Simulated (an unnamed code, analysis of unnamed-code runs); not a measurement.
# ZnF2(100): segregation of O_F

Question: does neutral O_F prefer the (100) surface of ZnF2 or the inside, and by how much? The same defect is put at one site in each of several layers from the top towards the middle of one slab. Model: a cell of 72 host atoms with 1 F taken out and 1 O put in.

Main program and level: unnamed code; plane-wave PAW DFT, PBEsol; a slab with vacuum, neutral defects.

## 1. The structure

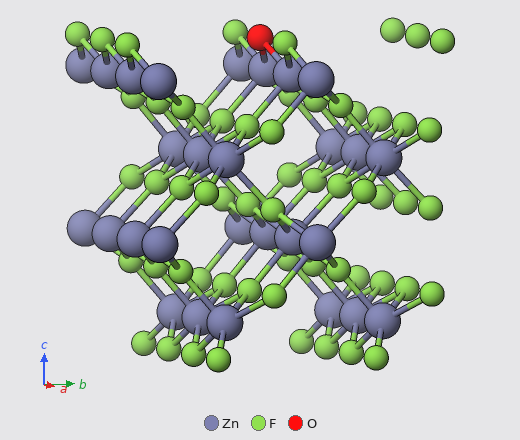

The cell as given, from the side, with the c axis up (zinc blue, fluorine green, oxygen red). Bonds to atoms that aren't drawn are left out. Some periodic images of atoms are drawn too.

The cell holds 72 atoms: 24 Zn, 47 F and 1 O. Cell: a = 9.399 Å, b = 9.406 Å, c = 22.000 Å, α = 90.0°, β = 90.0°, γ = 90.0°. It derives from ZnF2 (space group P4_2/mnm), repeated 3×2×1. Vacuum lies along c. Nearest the centre at fractional (0.499, 0.429, 0.707): O34 at 0.00 Å, Zn40 at 1.94 Å, Zn16 at 1.94 Å, F48 at 2.48 Å, F33 at 3.04 Å, F9 at 3.04 Å, F10 at 3.13 Å, F58 at 3.13 Å.

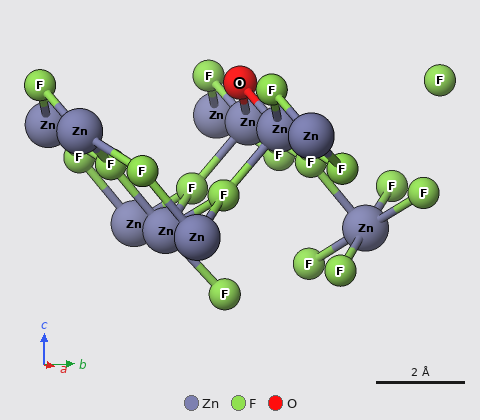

The atoms within 5 Å of the centre. Bonds to atoms that aren't drawn are left out.

Structure file:

```xyz
72
Lattice="0.0000 9.3987 0.0000 -9.4059 0.0000 0.0000 0.0000 0.0000 22.0000" Properties=species:S:1:pos:R:3
Zn   -2.2375    1.5571    7.4410
Zn    0.0715    3.1226    9.8213
Zn   -2.2803    1.5559   12.1820
Zn    0.1138    3.1251   14.5608
F    -3.3426    3.1222    8.2856
F    -3.6700    1.5557   10.7047
F    -1.6791    3.1238    6.4515
F    -0.9200    1.5564    8.9475
F    -3.2709    3.1225   13.0563
F    -4.0329    1.5566   15.5513
F    -1.3179    3.1224   11.2988
F    -0.9919    1.5563   13.7171
Zn   -6.9423    1.5561    7.4409
Zn   -4.6313    3.1222    9.8199
Zn   -6.9825    1.5563   12.1810
Zn   -4.5903    3.1230   14.5613
F    -8.0465    3.1224    8.2861
F    -8.3725    1.5559   10.7044
F    -6.3842    3.1226    6.4511
F    -5.6223    1.5557    8.9454
F    -7.9739    3.1229   13.0549
F    -8.7320    1.5592   15.5494
F    -6.0215    3.1228   11.2963
F    -5.6937    1.5564   13.7149
Zn   -2.2379    4.6899    7.4411
Zn    0.0714    6.2554    9.8210
Zn   -2.2799    4.6888   12.1824
Zn    0.1143    6.2580   14.5613
F    -3.3427    6.2554    8.2855
F    -3.6699    4.6886   10.7048
F    -1.6781    6.2566    6.4523
F    -0.9200    4.6890    8.9472
F    -3.2708    6.2553   13.0565
O    -4.0311    4.6893   15.5507
F    -1.3182    6.2551   11.2985
F    -0.9918    4.6893   13.7179
Zn   -6.9422    4.6891    7.4407
Zn   -4.6311    6.2550    9.8202
Zn   -6.9825    4.6892   12.1815
Zn   -4.5898    6.2559   14.5617
F    -8.0467    6.2554    8.2856
F    -8.3726    4.6891   10.7046
F    -6.3837    6.2556    6.4510
F    -5.6218    4.6889    8.9450
F    -7.9737    6.2560   13.0551
F    -8.7308    4.6919   15.5492
F    -6.0212    6.2553   11.2968
F    -5.6944    4.6892   13.7163
Zn   -2.2375    7.8228    7.4412
Zn    0.0714    9.3883    9.8210
Zn   -2.2799    7.8216   12.1823
Zn    0.1136    9.3909   14.5607
F    -3.3429    9.3882    8.2849
F    -3.6697    7.8216   10.7047
F    -1.6766    9.3896    6.4529
F    -0.9202    7.8219    8.9478
F    -3.2705    9.3881   13.0568
F    -4.0317    7.8224   15.5514
F    -1.3183    9.3881   11.2984
F    -0.9918    7.8219   13.7175
Zn   -6.9420    7.8220    7.4405
Zn   -4.6312    9.3879    9.8197
Zn   -6.9824    7.8220   12.1811
Zn   -4.5902    9.3887   14.5615
F    -8.0471    9.3881    8.2851
F    -8.3727    7.8219   10.7045
F    -6.3833    9.3886    6.4512
F    -5.6222    7.8215    8.9453
F    -7.9735    9.3887   13.0553
F    -8.7317    7.8252   15.5496
F    -6.0213    9.3881   11.2965
F    -5.6939    7.8220   13.7158
```

The cell's shortest repeat is 9.4 Å.

## 2. The clean slab

The slab is cut stoichiometric, symmetric and without a dipole, at the in-plane lattice of the database's bulk structure, and all its atoms relax. Miller indices refer to pymatgen's conventional standard cell, whose axes can be ordered otherwise than in the space-group symbol.

Input file slab/input.yaml:

```yaml
crystal:
  lattice:
    - [0.0, 3.13289, 0.0]
    - [-4.702944, 0.0, 0.0]
    - [0.0, 0.0, 22.0]
  atoms:
    - { symbol: Zn, position: [0.5, 0.5, 0.3396724] }
    - { symbol: Zn, position: [1.0, 0.0, 0.4465575] }
    - { symbol: Zn, position: [0.5, 0.5, 0.5534425] }
    - { symbol: Zn, position: [1.0, 0.0, 0.6603276] }
    - { symbol: F, position: [1.0, 0.6968616, 0.3817555] }
    - { symbol: F, position: [0.5, 0.8031384, 0.4886406] }
    - { symbol: F, position: [1.0, 0.3031384, 0.2975892] }
    - { symbol: F, position: [0.5, 0.1968616, 0.4044743] }
    - { symbol: F, position: [1.0, 0.6968616, 0.5955257] }
    - { symbol: F, position: [0.5, 0.8031384, 0.7024108] }
    - { symbol: F, position: [1.0, 0.3031384, 0.5113594] }
    - { symbol: F, position: [0.5, 0.1968616, 0.6182445] }
basis:
  ecutwfc: 420
  xc_grid: 2
hamiltonian:
  xc: pbesol
  pseudopotentials: { kind: paw, paw: { folder: soft_1 }, xc_functional: pbe }
kpoints:
  mp_grid: { grid: [6, 4, 1] }
scf:
  occupations: { method: fermi_dirac, width: 0.01 }
  max_iter: 80
relax:
  f_tol: 0.01
  max_steps: 100
  random_displacement: { amplitude: 0.03, seed: 1671 }
output:
  forces: true
  eigenvalues: true
```

Started as:

```bash
dft run input.yaml --threads 32 --pin off --max-ram 84787MiB --backend cuda --events-out ev --progress --plain --runs-dir out --max-vram 78GiB
```

Numbers of over 12 decimals in the logs are rounded to 6 here.

What it wrote:

```text
[...]
Engine: dft, aarch64-unknown-linux-gnu
[...]
Pseudopotential: Zn, paw, valence charge 12, recommended cutoff 420 eV (normal), soft_1/Zn.paw
Pseudopotential: F, paw, valence charge 7, recommended cutoff 420 eV (normal), soft_1/F.paw
Functional definition: PBEsol
[...]
Crystal: 12 atoms, lattice volume = 324.144 Å³
Basis set: ecut = 420 eV, 6333 PW (Γ), exchange–correlation on 48×64×300 points (8 copies of the dense FFT grid, shifted against one another)
Bands: 64, of which v1, the nominal top of the filled ones, is band 52 counted from 1 (51 counted from 0)
[...]
k-points: 14 of 24 (time reversal used)
[...]
Functional: x = pbesol(κ = 0.804, μ = 0.123457), c = pbesol(β = 0.046)
SCF iter   1: F=—  HF=-19536.252209 eV  |F-HF|=—  |Δ(HF+E_count)|=         —  Δρ=7.25e-2  dr2=1.66e1  ethr=3.10e-3  ⟨swp⟩=7.5  Hψ=3879  notcnv=0  defer=11
[...]
SCF iter   2: F=—  HF=-19531.262804 eV  |F-HF|=—  |Δ(HF+E_count)|=   2.30e-2  Δρ=3.27e-3  dr2=2.28e-2  ethr=8.45e-5  ⟨swp⟩=2.4  Hψ=1187  notcnv=0  defer=112
[...]
SCF iter   6: F=-19531.256120 eV  HF=-19531.256119 eV  |F-HF|=1.93e-7  |Δ(HF+E_count)|=   2.63e-6  Δρ=2.83e-5  dr2=1.69e-6  ethr=1.96e-8  ⟨swp⟩=14.0  Hψ=4450  notcnv=0
SCF 2 converged in 6 iterations: F = -19531.256120 eV  dr2 = 1.69e-6
[...]
SCF 6 converged in 2 iterations: F = -19531.423790 eV  dr2 = 8.92e-9
relax step   6: F+E_penalty+E_count = -19531.42378995 eV  Δ(F+E_penalty+E_count) = -5.100e-9 eV  max|allowed force component| = 7.652e-3 eV/Å  Δτ_max = 0.0000 Å  (2 SCF iters, accepted)
SCF converged after 2 iterations
[...]
--- Forces (eV/Å), atoms counted from 1 ---
[...]
--- Band table (eV; the first three rows and the last of 14) ---
[...]
--- Relaxed structure (6 steps of the walk, 6 accepted, 0 SCFs on fresh bases) ---
[...]
```

Elapsed: 3.8 s, on 1 × NVIDIA GB200 with 32 threads of Arm Neoverse V2, shared host; peak memory 1.1 GiB.

Relaxation path:

| step | energy less that of the first step (eV) | largest force component (eV/Å) |
| --- | --- | --- |
| 1 | 0.0000 | 1.2083 |
| 2 | -0.2503 | 0.8277 |
| 3 | -0.4084 | 0.2655 |
| 4 | -0.4170 | 0.0453 |
| 5 | -0.4179 | 0.0077 |
| 6 | -0.4179 | 0.0077 |

The atoms that moved most (Å, from the sites as typed, ahead of the random displacement, the mean shift of all atoms taken out):

| atom | dx | dy | dz | length |
| --- | --- | --- | --- | --- |
| F7 | -0.253 | -0.002 | -0.102 | 0.273 |
| F10 | -0.253 | 0.004 | 0.102 | 0.273 |
| F5 | -0.058 | -0.001 | -0.112 | 0.126 |
| F12 | -0.057 | 0.000 | 0.112 | 0.126 |
| Zn4 | 0.118 | 0.003 | 0.037 | 0.124 |
| Zn1 | 0.118 | -0.002 | -0.037 | 0.123 |
| F11 | 0.104 | 0.000 | 0.041 | 0.112 |
| F6 | 0.104 | -0.001 | -0.040 | 0.112 |

With the common shift taken out, atoms move by up to 0.27 Å from the bulk-cut sites, and by up to 0.11 Å along the normal.

On a dense mesh the slab's energy differs by under 1 meV an atom, so the sampling is kept; the layers are compared at one sampling, where most of this error should cancel, which was not tested.

## 3. Does the supercell reconstruct?

The clean supercell is relaxed from displaced atoms, since a reconstruction that only the larger cell allows would otherwise be counted to the defect.

Input file pristine.relax/input.yaml:

```yaml
crystal:
  lattice:
    - [0.0, 9.39867, 0.0]
    - [-9.405888, 0.0, 0.0]
    - [0.0, 0.0, 22.0]
  atoms:
    - { symbol: Zn, position: [0.16538725, 0.23786998, 0.33804572] }
    - { symbol: Zn, position: [0.33219539, -0.00750958, 0.44633695] }
    - { symbol: Zn, position: [0.16558908, 0.24246217, 0.553754] }
    - { symbol: Zn, position: [0.33259519, -0.01216799, 0.66205103] }
[... 62 atom lines left out ...]
    - { symbol: F, position: [0.99869024, 0.67887433, 0.29299492] }
    - { symbol: F, position: [0.83218833, 0.5972464, 0.40630198] }
    - { symbol: F, position: [0.99895483, 0.84719378, 0.59380268] }
    - { symbol: F, position: [0.83266467, 0.92884397, 0.70710029] }
    - { symbol: F, position: [0.9989146, 0.64086298, 0.51325591] }
    - { symbol: F, position: [0.83229228, 0.60489999, 0.62338862] }
basis:
  ecutwfc: 420
  xc_grid: 2
hamiltonian:
  xc: pbesol
  pseudopotentials: { kind: paw, paw: { folder: soft_1 }, xc_functional: pbe }
kpoints:
  mp_grid: { grid: [2, 2, 1] }
scf:
  occupations: { method: fermi_dirac, width: 0.01 }
  max_iter: 80
output:
  forces: true
relax:
  f_tol: 0.015
  max_steps: 80
  random_displacement: { amplitude: 0.05, seed: 1680 }
```

What it wrote:

```text
[...]
Crystal: 72 atoms, lattice volume = 1944.862 Å³
Basis set: ecut = 420 eV, 37993 PW (Γ), exchange–correlation on 128×128×300 points (8 copies of the dense FFT grid, shifted against one another)
Bands: 384, of which v1, the nominal top of the filled ones, is band 312 counted from 1 (311 counted from 0)
[...]
k-points: 4
[...]
relax step   1: F+E_penalty+E_count = -117187.89889565 eV  Δ(F+E_penalty+E_count) = +0.000e0 eV  max|allowed force component| = 9.955e-1 eV/Å  Δτ_max = 0.0000 Å  (10 SCF iters, dr2 threshold 5.63e-6 e [...]
[...]
SCF iter   2: F=—  HF=-117188.270435 eV  |F-HF|=—  |Δ(HF+E_count)|=   2.60e-2  Δρ=1.31e-3  dr2=2.53e-2  ethr=1.59e-5  ⟨swp⟩=2.2  Hψ=2384  notcnv=0  defer=267
[...]
SCF iter   6: F=-117188.263289 eV  HF=-117188.263287 eV  |F-HF|=2.05e-6  |Δ(HF+E_count)|=   1.40e-5  Δρ=1.64e-5  dr2=2.84e-6  ethr=9.93e-9  ⟨swp⟩=4.0  Hψ=5066  notcnv=0
SCF 2 converged in 6 iterations: F = -117188.263289 eV  dr2 = 2.84e-6
[...]
SCF 5 converged in 7 iterations: F = -117188.543407 eV  dr2 = 1.13e-8
[...]
relax step   5: F+E_penalty+E_count = -117188.54340741 eV  Δ(F+E_penalty+E_count) = -1.145e-3 eV  max|allowed force component| = 1.981e-3 eV/Å  Δτ_max = 0.0112 Å  (7 SCF iters, accepted)
SCF converged after 7 iterations
[...]
```

It took 4.9 s on 1 × NVIDIA GB200 with 32 threads; peak memory 1.4 GiB.

Atoms end at most 0.01 Å from the small cell's positions, so the small cell's structure is at least a local minimum.

(Part 1 of 2 ends here.)

[Logs are printed without paths, hosts, clocks, repeated set-up lines and the standing remarks that a program may print on its own settings, such as how far it seeks lower states.]

[Hosts, paths, dates, database ids (printed as entryN), source tags and the programs' standing remarks are cut or masked in the printed files.]

[Maps of the electrostatic potential energy from the unnamed code leave out the sawtooth potential of an applied field or a dipole correction, so their vacuum need not be flat.]
